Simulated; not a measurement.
# Which transitions make the dielectric constant of TlBr?

TlBr (space group Pm3̄m, No. 221), with a = 3.980 Å. The run used r²SCAN, from independent transitions between the bands, on a mesh of 8 × 8 × 8 k-points, with Gaussian lines of 0.25 eV full width.

All transitions between bands add to the electrons' share of the dielectric constant, ε∞, each weighted by the inverse of its energy.

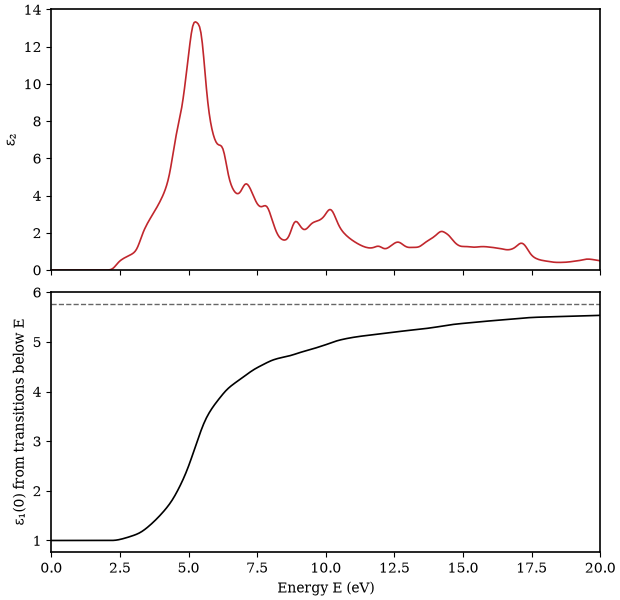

The lower curve adds up the transitions by ε₁(0) = 1 + (2/π) ∫ ε₂(E)/E dE, from zero to the energy on the axis. The dashed line marks where the run's own curve of ε₁ starts, 5.77. Half of what exceeds 1 is reached at 5.6 eV; transitions above 8 eV add 1.15. The integral ends at 5.53, so a small part comes from transitions beyond the plot. Weighted with E instead of 1/E, the same integral counts electrons: up to 20 eV it comes to 11.0 electrons for each TlBr.

Local fields, left out here, as a rule lower ε∞. The attraction between electron and hole is left out; it would move strength to lower energies. Two errors of the gap work against each other: r²SCAN as a rule makes it too small, and leaving out spin–orbit coupling, which is sizeable for Tl, as a rule makes it too large.

Values given without a source come from calculations.

Measured cost: 11 s on 4 threads of Arm Neoverse V1, shared host (SCF and optical response, r2SCAN, TlBr, 2 atoms, k-mesh 6×6×6, cutoff 500 eV, dense mesh 8×8×8).
